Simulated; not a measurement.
# Ba₂H₃I: crystal structure

Ba₂H₃I in the trigonal space group P3̄m1; a = 4.429 Å and c = 7.915 Å. The picture shows the structure after relaxing cell and atoms with PBEsol.

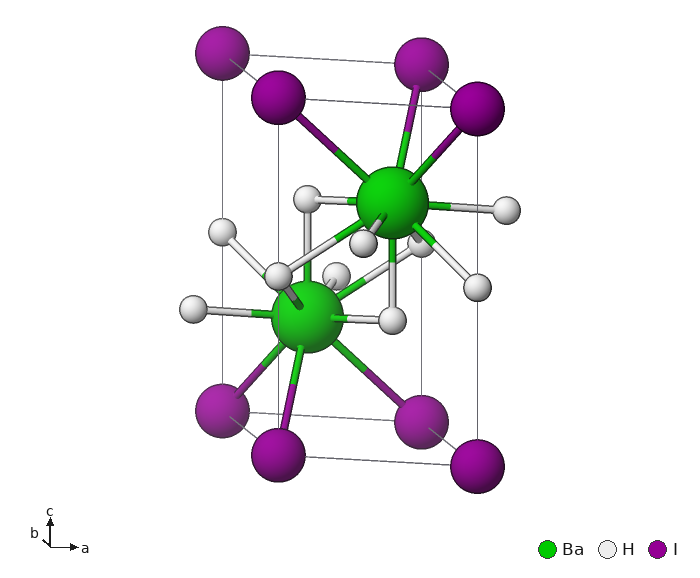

The frame is the conventional cell. Atoms beyond the cell are drawn where they complete the neighbours of those inside.

Around each Ba lie seven H and three I, seven at 2.58–2.95 Å and three at 3.57 Å. Each I is bound to six Ba. The bonds link all atoms into one three-dimensional net.

With 1 formula unit in a cell of 134.5 Å³ the density is 5.00 g/cm³. The run says nothing on whether this crystal structure is the stable one.

Cost of the run (cell relaxation, PBEsol, Ba2H3I, 6 atoms, k-mesh 6×6×4, cutoff 979.6 eV): 64 s of wall time on 4 threads of Arm Neoverse N1, shared host.
